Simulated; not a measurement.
# Molecular dynamics of a frame of liquid 80SiO2-20Li2O (mol %) from 1800 K, run at 900 K (75 atoms)

Wanted: a short trajectory of a frame of liquid 80SiO2-20Li2O (mol %) from 1800 K, run at 900 K (75 atoms) with its pair distributions.

Calculated with an electronic-structure code; Kohn-Sham DFT, PBE, PAW (set soft_2), plane waves.

## 1. Set-up

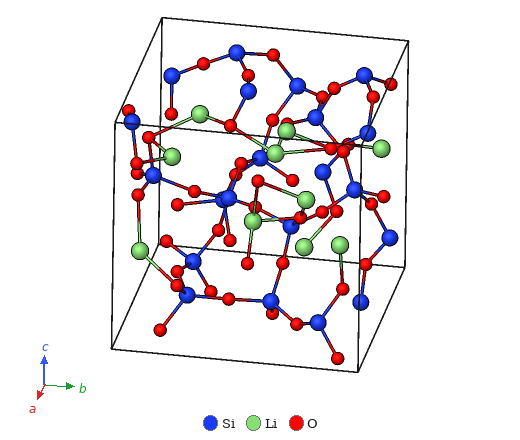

The starting structure, seen slightly off an axis (silicon blue, lithium green, oxygen red). Some periodic images of atoms are drawn too.

The cell holds 75 atoms: 20 Si, 10 Li and 45 O. Its edges and angles: a = 9.974 Å, b = 9.974 Å, c = 9.974 Å, α = 90.0°, β = 90.0°, γ = 90.0°. 75 atoms (20 Si, 10 Li, 45 O) placed at random at 2.26 g/cm³, melted at 4000 K for 10 ps at fixed volume with the Morse and Coulomb pair potential with partial charges (Pedone, Malavasi, Menziani, Cormack and Segre, J. Phys. Chem. B 110, 11780 (2006)). Snapshot at the end of a hold of 10 ps at 1800 K and fixed volume.

What the set-up can't give: The network of bonds at the start is that of the classical potential that made the cell, and needn't be the one that DFT or experiment would give. The cell was made at 1800 K but the dynamics is set to 900 K: the trajectory isn't one at 1800 K. Only the Γ point is sampled, in a cell whose shortest periodic width is 10 Å.

## 2. Dynamics started at 900 K

Without a thermostat the total energy must stay constant, which tests forces and time step. The time step is 1.0 fs.

input.yaml

```yaml
crystal:
  lattice:
    - [9.9741, 0.0, 0.0]
    - [0.0, 9.9741, 0.0]
    - [0.0, 0.0, 9.9741]
  atoms:
    - { symbol: Si, position: [0.21608, 0.44659, 0.52536] }
    - { symbol: Si, position: [0.20437, 0.34253, 0.97421] }
    - { symbol: Si, position: [0.72968, 0.59302, 0.14623] }
    - { symbol: Si, position: [0.90966, 0.05244, 0.9657] }
    - { symbol: Si, position: [0.17635, 0.07561, 0.83142] }
    - { symbol: Si, position: [0.93181, 0.82351, 0.16948] }
    - { symbol: Si, position: [0.63645, 0.95798, 0.88182] }
    - { symbol: Si, position: [0.35394, 0.88839, 0.9991] }
    - { symbol: Si, position: [0.30246, 0.99268, 0.26999] }
    - { symbol: Si, position: [0.83265, 0.2726, 0.18852] }
    - { symbol: Si, position: [0.03099, 0.66729, 0.40123] }
    - { symbol: Si, position: [0.05024, 0.56299, 0.7786] }
    - { symbol: Si, position: [0.62551, 0.65106, 0.43614] }
    - { symbol: Si, position: [0.53309, 0.23976, 0.19504] }
    - { symbol: Si, position: [0.61966, 0.0886, 0.59901] }
    - { symbol: Si, position: [0.33402, 0.69032, 0.78378] }
    - { symbol: Si, position: [0.51215, 0.44892, 0.95749] }
    - { symbol: Si, position: [0.51096, 0.37556, 0.47874] }
    - { symbol: Si, position: [0.42523, 0.86958, 0.52577] }
    - { symbol: Si, position: [0.11903, 0.28227, 0.28076] }
    - { symbol: Li, position: [0.83463, 0.53486, 0.54234] }
    - { symbol: Li, position: [0.84896, 0.75138, 0.66512] }
    - { symbol: Li, position: [0.13794, 0.9227, 0.58022] }
    - { symbol: Li, position: [0.88203, 0.08758, 0.38723] }
    - { symbol: Li, position: [0.65849, 0.58886, 0.76491] }
    - { symbol: Li, position: [0.80079, 0.19637, 0.77613] }
    - { symbol: Li, position: [0.72389, 0.64517, 0.89947] }
    - { symbol: Li, position: [0.5181, 0.25494, 0.83952] }
    - { symbol: Li, position: [0.89273, 0.8993, 0.50086] }
    - { symbol: Li, position: [0.14545, 0.61712, 0.11803] }
    - { symbol: O, position: [0.91558, 0.18075, 0.06313] }
    - { symbol: O, position: [0.1798, 0.32239, 0.13316] }
    - { symbol: O, position: [0.90533, 0.56557, 0.75524] }
    - { symbol: O, position: [0.59145, 0.57472, 0.02817] }
    - { symbol: O, position: [0.21351, 0.57857, 0.4398] }
    - { symbol: O, position: [0.97734, 0.91294, 0.04156] }
    - { symbol: O, position: [0.50167, 0.9531, 0.97945] }
    - { symbol: O, position: [0.87174, 0.90985, 0.29897] }
    - { symbol: O, position: [0.23782, 0.08752, 0.69331] }
    - { symbol: O, position: [0.51528, 0.75632, 0.45807] }
    - { symbol: O, position: [0.19353, 0.10994, 0.27552] }
    - { symbol: O, position: [0.60057, 0.49993, 0.49291] }
    - { symbol: O, position: [0.37197, 0.81172, 0.66393] }
    - { symbol: O, position: [0.61905, 0.06719, 0.76412] }
    - { symbol: O, position: [0.95873, 0.25351, 0.28737] }
    - { symbol: O, position: [0.50026, 0.00181, 0.54439] }
    - { symbol: O, position: [0.96394, 0.53899, 0.4155] }
    - { symbol: O, position: [0.02951, 0.76827, 0.5332] }
    - { symbol: O, position: [0.16238, 0.33815, 0.41638] }
    - { symbol: O, position: [0.44005, 0.11321, 0.22846] }
    - { symbol: O, position: [0.31194, 0.8985, 0.1475] }
    - { symbol: O, position: [0.65049, 0.40368, 0.86495] }
    - { symbol: O, position: [0.77678, 0.05704, 0.58255] }
    - { symbol: O, position: [0.70645, 0.2078, 0.22748] }
    - { symbol: O, position: [0.04378, 0.72798, 0.24019] }
    - { symbol: O, position: [0.49692, 0.33374, 0.32581] }
    - { symbol: O, position: [0.6777, 0.62957, 0.2947] }
    - { symbol: O, position: [0.44556, 0.59597, 0.79685] }
    - { symbol: O, position: [0.20436, 0.20848, 0.91173] }
    - { symbol: O, position: [0.09048, 0.47005, 0.92478] }
    - { symbol: O, position: [0.35274, 0.76694, 0.92946] }
    - { symbol: O, position: [0.7867, 0.43294, 0.16637] }
    - { symbol: O, position: [0.23199, 0.97419, 0.9131] }
    - { symbol: O, position: [0.77043, 0.01214, 0.94619] }
    - { symbol: O, position: [0.74133, 0.71033, 0.53295] }
    - { symbol: O, position: [0.5235, 0.31147, 0.06456] }
    - { symbol: O, position: [0.36526, 0.39694, 0.56597] }
    - { symbol: O, position: [0.35145, 0.41815, 0.94958] }
    - { symbol: O, position: [0.81984, 0.71608, 0.09998] }
    - { symbol: O, position: [0.58569, 0.24982, 0.52933] }
    - { symbol: O, position: [0.97672, 0.08679, 0.81679] }
    - { symbol: O, position: [0.31343, 0.91804, 0.41688] }
    - { symbol: O, position: [0.13719, 0.47972, 0.66006] }
    - { symbol: O, position: [0.67684, 0.81733, 0.81835] }
    - { symbol: O, position: [0.16528, 0.68551, 0.79552] }
kpoints:
  mp_grid: { grid: [1, 1, 1] }
hamiltonian:
  xc: pbe
scf:
  occupations: { method: gaussian, width: 0.025 }
output:
  forces: true
md:
  timestep: 1.0
  n_steps: 200
  ensemble: nve
  temperature: 900
  initial_velocities: maxwell_boltzmann
  seed: 4646
```

Run with:

```
> dft run input.yaml --threads 4 --pin off --max-ram 8192MiB --backend cpu --events-out ev --progress --plain --runs-dir out
```

Numbers of over 12 decimals in the logs are rounded to 6 here.

Log:

```text
Warning: md: disabling space-group detection — thermal motion breaks the input geometry's symmetry, so no spatial operation reduces the k-mesh or symmetrises the density; time reversal is kept, so that k and −k are solved as one point where they differ and the mesh holds both, and exact exchange and, on two spinor components, a DFT+U term hold to it where the run has them: [...]
Engine: dft, aarch64-unknown-linux-gnu
Pseudopotentials: kind: paw
Pseudopotential: Si, paw, valence charge 4, recommended cutoff 420 eV (normal), Si.paw
Pseudopotential: Li, paw, valence charge 3, recommended cutoff 420 eV (normal), Li.paw
Pseudopotential: O, paw, valence charge 6, recommended cutoff 420 eV (normal), O.paw
[... 5 lines on functional and potentials left out ...]
Crystal: 75 atoms, lattice volume = 992.250 Å³
Basis set: ecut = 420 eV, 19381 PW (Γ), exchange–correlation on 144×144×144 points (8 copies of the dense FFT grid, shifted against one another)
Bands: 265, of which v1, the nominal top of the filled ones, is band 190 counted from 1 (189 counted from 0)
Symmetry: 1 space group operations
k-points: 1
[... 7 lines on functional and potentials left out ...]
Initial density: superposition of atomic densities (neutral atoms: chi_scale 0, normalization atom), corrected by the library's trained network
Initial wavefunctions: pseudopotential atomic-orbital guess
Functional: x = pbe(κ = 0.804, μ = 0.219515), c = pbe(β = 0.066725)
SCF iter   1: F=—  HF=-40355.877782 eV  |F-HF|=—  |Δ(HF+E_count)|=         —  Δρ=2.67e-3  dr2=8.89e-2  ethr=1.77e-3  ⟨swp⟩=6.0  Hψ=1264  notcnv=0  defer=39
preconditioner: auto → Resta (q_TF=auto, 2.325 Å⁻¹)  ε∞=3.0  [insulator: Δε(μ)=3.086 eV  Ē_g=15.624 eV  σ=0.025 eV  W_gap=1.00  n_scr=202 (ndim 8)  ℏωp=22.4 eV  f_vac=0.168  D(μ)=0.00/eV (n_scr^D=0)  ε∞_Penn≈3.0]
SCF iter   2: F=—  HF=-40355.870775 eV  |F-HF|=—  |Δ(HF+E_count)|=   7.01e-3  Δρ=1.40e-3  dr2=2.22e-2  ethr=2.34e-5  ⟨swp⟩=2.0  Hψ=427  notcnv=0  defer=66
SCF iter   3: F=—  HF=-40355.871069 eV  |F-HF|=—  |Δ(HF+E_count)|=   2.94e-4  Δρ=6.55e-4  dr2=6.20e-3  ethr=5.83e-6  ⟨swp⟩=2.0  Hψ=348  notcnv=0  defer=66
SCF iter   4: F=—  HF=-40355.870481 eV  |F-HF|=—  |Δ(HF+E_count)|=   5.87e-4  Δρ=1.99e-4  dr2=4.57e-4  ethr=1.63e-6  ⟨swp⟩=2.0  Hψ=348  notcnv=0  defer=66
SCF iter   5: F=—  HF=-40355.870538 eV  |F-HF|=—  |Δ(HF+E_count)|=   5.69e-5  Δρ=1.33e-4  dr2=1.49e-4  ethr=1.20e-7  ⟨swp⟩=2.0  Hψ=340  notcnv=0  defer=66
SCF iter   6: F=—  HF=-40355.870532 eV  |F-HF|=—  |Δ(HF+E_count)|=   6.28e-6  Δρ=3.19e-5  dr2=9.53e-6  ethr=3.93e-8  ⟨swp⟩=2.0  Hψ=340  notcnv=0  defer=66
SCF iter   7: F=—  HF=-40355.871561 eV  |F-HF|=—  |Δ(HF+E_count)|=   1.03e-3  Δρ=1.58e-5  dr2=2.29e-6  ethr=2.51e-9  ⟨swp⟩=2.0  Hψ=455  notcnv=0  defer=66
SCF iter   8: F=—  HF=-40355.871561 eV  |F-HF|=—  |Δ(HF+E_count)|=   8.34e-7  Δρ=6.40e-6  dr2=3.89e-7  ethr=6.03e-10  ⟨swp⟩=2.0  Hψ=340  notcnv=0  defer=66
SCF iter   9: F=-40355.871562 eV  HF=-40355.871562 eV  |F-HF|=1.26e-8  |Δ(HF+E_count)|=   1.46e-7  Δρ=2.23e-6  dr2=5.02e-8  ethr=1.97e-11  ⟨swp⟩=4.0  Hψ=790  notcnv=0
SCF 1 converged in 9 iterations: F = -40355.871562 eV  dr2 = 5.02e-8
  greatest PAW one-centre occupation: 1.000 electrons in one spin orbital (limit 2), on the Li atom at site 20 (counted from 0), in its partial waves of l = 0
md step     0: t =     0.00 fs  T =   900.0 K  F+E_penalty+E_count = -40355.87156164 eV  E_kin = 8.608716 eV  conserved = -40347.26284571 eV  (9 SCF iters)
[... from here on, the SCF cycles and remarks between the steps are left out ...]
md step     1: t =     1.00 fs  T =   962.7 K  F+E_penalty+E_count = -40356.48215253 eV  E_kin = 9.208107 eV  conserved = -40347.27404526 eV  (9 SCF iters)
md step     2: t =     2.00 fs  T =  1070.1 K  F+E_penalty+E_count = -40357.52405563 eV  E_kin = 10.235911 eV  conserved = -40347.28814442 eV  (9 SCF iters)
md step     3: t =     3.00 fs  T =  1199.2 K  F+E_penalty+E_count = -40358.77018536 eV  E_kin = 11.470360 eV  conserved = -40347.29982515 eV  (9 SCF iters)
md step     4: t =     4.00 fs  T =  1329.4 K  F+E_penalty+E_count = -40360.02264422 eV  E_kin = 12.715922 eV  conserved = -40347.30672193 eV  (9 SCF iters)
md step     5: t =     5.00 fs  T =  1447.2 K  F+E_penalty+E_count = -40361.15255882 eV  E_kin = 13.843268 eV  conserved = -40347.30929070 eV  (6 SCF iters)
md step     6: t =     6.00 fs  T =  1546.1 K  F+E_penalty+E_count = -40362.09796487 eV  E_kin = 14.788723 eV  conserved = -40347.30924144 eV  (4 SCF iters)
md step     7: t =     7.00 fs  T =  1623.9 K  F+E_penalty+E_count = -40362.84113939 eV  E_kin = 15.533019 eV  conserved = -40347.30812032 eV  (4 SCF iters)
md step     8: t =     8.00 fs  T =  1681.0 K  F+E_penalty+E_count = -40363.38604062 eV  E_kin = 16.079316 eV  conserved = -40347.30672485 eV  (4 SCF iters)
md step     9: t =     9.00 fs  T =  1718.8 K  F+E_penalty+E_count = -40363.74566768 eV  E_kin = 16.440514 eV  conserved = -40347.30515319 eV  (4 SCF iters)
md step    10: t =    10.00 fs  T =  1739.2 K  F+E_penalty+E_count = -40363.93933478 eV  E_kin = 16.636157 eV  conserved = -40347.30317733 eV  (9 SCF iters)
md step    11: t =    11.00 fs  T =  1745.3 K  F+E_penalty+E_count = -40363.99483875 eV  E_kin = 16.694166 eV  conserved = -40347.30067280 eV  (5 SCF iters)
md step    12: t =    12.00 fs  T =  1740.8 K  F+E_penalty+E_count = -40363.94944853 eV  E_kin = 16.651573 eV  conserved = -40347.29787596 eV  (4 SCF iters)
md step    13: t =    13.00 fs  T =  1730.3 K  F+E_penalty+E_count = -40363.84579589 eV  E_kin = 16.550420 eV  conserved = -40347.29537625 eV  (4 SCF iters)
md step    14: t =    14.00 fs  T =  1717.6 K  F+E_penalty+E_count = -40363.72289453 eV  E_kin = 16.429079 eV  conserved = -40347.29381512 eV  (4 SCF iters)
md step    15: t =    15.00 fs  T =  1705.5 K  F+E_penalty+E_count = -40363.60654535 eV  E_kin = 16.313043 eV  conserved = -40347.29350216 eV  (5 SCF iters)
md step    16: t =    16.00 fs  T =  1694.7 K  F+E_penalty+E_count = -40363.50462681 eV  E_kin = 16.210433 eV  conserved = -40347.29419366 eV  (5 SCF iters)
md step    17: t =    17.00 fs  T =  1684.8 K  F+E_penalty+E_count = -40363.41036968 eV  E_kin = 16.115186 eV  conserved = -40347.29518400 eV  (5 SCF iters)
md step    18: t =    18.00 fs  T =  1674.5 K  F+E_penalty+E_count = -40363.31238108 eV  E_kin = 16.016746 eV  conserved = -40347.29563488 eV  (4 SCF iters)
md step    19: t =    19.00 fs  T =  1663.5 K  F+E_penalty+E_count = -40363.20657319 eV  E_kin = 15.911592 eV  conserved = -40347.29498146 eV  (4 SCF iters)
md step    20: t =    20.00 fs  T =  1652.9 K  F+E_penalty+E_count = -40363.10390364 eV  E_kin = 15.810639 eV  conserved = -40347.29326489 eV  (9 SCF iters)
md step    21: t =    21.00 fs  T =  1645.4 K  F+E_penalty+E_count = -40363.02939989 eV  E_kin = 15.738224 eV  conserved = -40347.29117632 eV  (5 SCF iters)
md step    22: t =    22.00 fs  T =  1643.7 K  F+E_penalty+E_count = -40363.01205294 eV  E_kin = 15.722337 eV  conserved = -40347.28971625 eV  (4 SCF iters)
md step    23: t =    23.00 fs  T =  1649.8 K  F+E_penalty+E_count = -40363.07028195 eV  E_kin = 15.780603 eV  conserved = -40347.28967929 eV  (4 SCF iters)
[...]
md step   193: t =   193.00 fs  T =  1683.7 K  F+E_penalty+E_count = -40363.39837547 eV  E_kin = 16.105059 eV  conserved = -40347.29331640 eV  (5 SCF iters)
md step   194: t =   194.00 fs  T =  1670.5 K  F+E_penalty+E_count = -40363.27279157 eV  E_kin = 15.978943 eV  conserved = -40347.29384870 eV  (5 SCF iters)
md step   195: t =   195.00 fs  T =  1658.8 K  F+E_penalty+E_count = -40363.16005215 eV  E_kin = 15.866471 eV  conserved = -40347.29358105 eV  (4 SCF iters)
md step   196: t =   196.00 fs  T =  1649.0 K  F+E_penalty+E_count = -40363.06548647 eV  E_kin = 15.772809 eV  conserved = -40347.29267769 eV  (4 SCF iters)
md step   197: t =   197.00 fs  T =  1642.6 K  F+E_penalty+E_count = -40363.00375979 eV  E_kin = 15.712053 eV  conserved = -40347.29170727 eV  (4 SCF iters)
md step   198: t =   198.00 fs  T =  1641.3 K  F+E_penalty+E_count = -40362.99040988 eV  E_kin = 15.699010 eV  conserved = -40347.29139969 eV  (4 SCF iters)
md step   199: t =   199.00 fs  T =  1645.4 K  F+E_penalty+E_count = -40363.03113123 eV  E_kin = 15.738873 eV  conserved = -40347.29225799 eV  (4 SCF iters)
md step   200: t =   200.00 fs  T =  1653.9 K  F+E_penalty+E_count = -40363.11450292 eV  E_kin = 15.820264 eV  conserved = -40347.29423870 eV  (9 SCF iters)
SCF converged after 9 iterations
Free energy (F): -40363.114503 eV
Harris-Foulkes:  -40363.114503 eV  (|F-HF|=1.21e-8)
Internal energy: -40363.114503 eV  (E = F + TS)
E sigma→0 (E₀):  -40363.114503 eV
Fermi energy:    4.884865 eV
--- Per-component energies (eV) ---
  E_band       = -2537.212744
  E_kinetic    = 9110.128904
  E_local      = -26376.122875  (includes V_loc(G=0)·N_el)
  E_nonlocal   = 2305.768210
  E_hartree    = 9798.964870
  E_xc         = -4563.578874
  E_vxc        = -5353.409865  (∫ρ·V_xc dr)
  E_paw        = -17611.309646  (= ΣΔE_a)
  E_vpaw       = -1821.625579  (= ΣTr[D̂ρ^β])
  E_aug_tail   = 0.113831  (compensation charges beyond the density's cutoff)
  E_ewald      = -13027.078924
  E_smearing   = -0.000000  (= −TS)
  E_closure    = 0.000000  (closes the sum)
  Σ components = -40363.114503   (vs F -40363.114503, Δ=0.00e0)
--- Forces (eV/Å), atoms counted from 1 ---
  atom   1  Si     5.79445643     0.12864753    -3.57067547
  atom   2  Si     1.87741083    -3.67423424     1.24383108
  atom   3  Si     0.68444767     1.85488157     2.68164912
  atom   4  Si     0.47460030    -4.96409728    -2.33132793
  atom   5  Si    -3.47898333    -4.51811397    -1.66659524
  atom   6  Si    -0.31243669    -1.95042724     0.30133053
  atom   7  Si    -1.88492321    -1.60886393    -2.27622656
  atom   8  Si    -0.67050940     0.35557964     1.90402236
  atom   9  Si     3.40668220     2.40750511     0.16469421
  atom  10  Si    -0.26825537    -4.76727097     1.51973678
  atom  11  Si     2.79635568     1.19861272     0.73259502
  atom  12  Si    -4.94027473     0.73309940     0.24613503
  atom  13  Si     1.35916643     1.19207984    -0.64547271
  atom  14  Si    -1.85727402     0.63997436    -3.15765216
[...]
atom  74  O      1.12130072    -0.19109888     0.58239964
  atom  75  O     -4.14320829    -2.86124719    -1.75140603
  max |Σ_I F_I| component: 4.88e-5 eV/Å
--- MD trajectory: 200 steps, t = 0.0 → 200.0 fs ---
  final state: T = 1653.9 K   F+E_penalty+E_count = -40363.11450292 eV   E_kin = 15.820264 eV
  conserved energy: peak-to-peak 4.644e-2 eV (6.193e-4 eV/atom) over 200.0 fs
```

It took 12 min on 4 threads of Arm Neoverse V2, shared host; peak memory 1.2 GiB; 45 min of CPU time.

The program notes that it switched symmetry off.

The trajectory, sampled:

```
time (fs)  T (K)  potential (meV/atom)  conserved (meV/atom)
      0.0    900                   0.0                  0.00
     13.0   1730                -106.3                 -0.43
     27.0   1709                -103.6                 -0.51
     40.0   1492                 -75.9                 -0.40
     53.0   1455                 -71.1                 -0.31
     67.0   1645                 -95.5                 -0.44
     80.0   1848                -121.4                 -0.49
     93.0   1653                 -96.5                 -0.42
    107.0   1511                 -78.3                 -0.37
    120.0   1619                 -92.2                 -0.42
    133.0   1527                 -80.4                 -0.43
    147.0   1657                 -96.9                 -0.40
    160.0   1539                 -81.8                 -0.34
    173.0   1670                 -98.7                 -0.47
    187.0   1830                -119.1                 -0.46
    200.0   1654                 -96.6                 -0.42
```

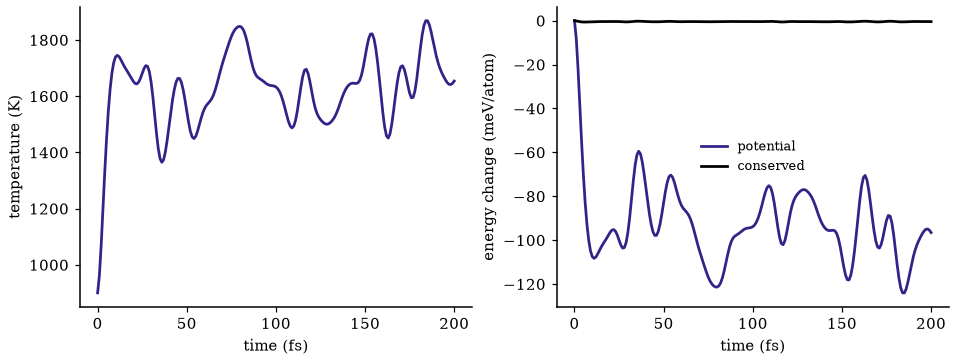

Temperature and energies against time.

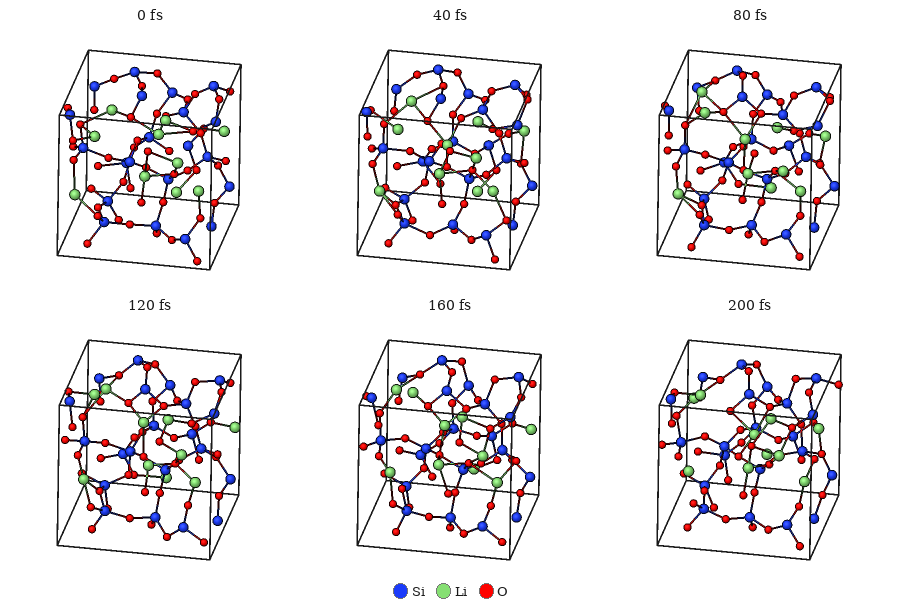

6 frames of the run. Bonds to atoms that aren't drawn are left out.

Mean square displacement from the first frame to the last: Si 0.19 Å², Li 2.3 Å², O 0.39 Å².

Mean square displacement against time lag:

```
time lag (fs)  Li (Å²)  O (Å²)  Si (Å²)
          1.0   6.4e-4  2.5e-4   1.4e-4
         13.0   0.0996  0.0349   0.0192
         21.0    0.228  0.0717   0.0364
         34.0    0.441   0.130   0.0521
         46.0    0.603   0.182   0.0619
         54.0    0.701   0.208   0.0687
         67.0    0.848   0.237   0.0809
         79.0    0.960   0.268   0.0932
         87.0     1.02   0.289   0.0982
        100.0     1.10   0.318    0.104
```

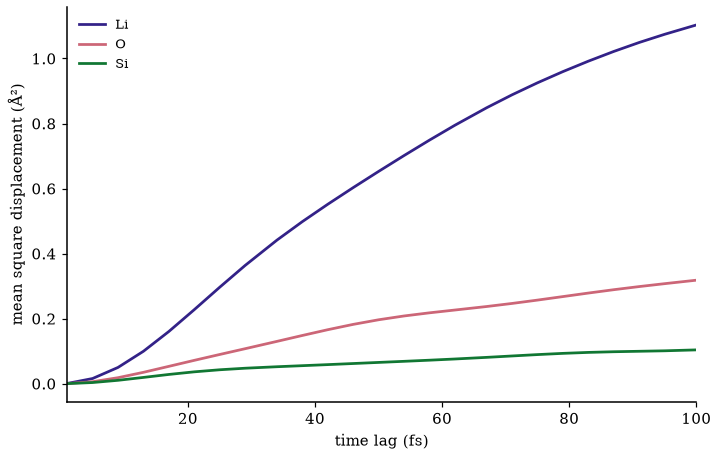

Mean square displacement, plotted against time lag.

Over the second half of 200 fs the temperature averages 1636 K with swings of 103 K r.m.s. The conserved energy stays within 0.62 meV/atom, peak to peak. From first frame to last Li has the largest mean square displacement, 2.3 Å² at the end; the farthest move is 2.47 Å. The mean temperature of 1636 K lies well off the 900 K of the input: without a thermostat, the energy that the start releases heats the cell. The run spans 0.20 ps, too short for its means to be equilibrium values.

(Continued in part 2 of 3.)

[Logs are printed without paths, hosts, clocks, repeated set-up lines and the standing remarks that a program may print on its own settings, such as how far it seeks lower states.]

[Hosts, paths, dates, database ids (printed as entryN), source tags and the programs' standing remarks are cut or masked in the printed files.]
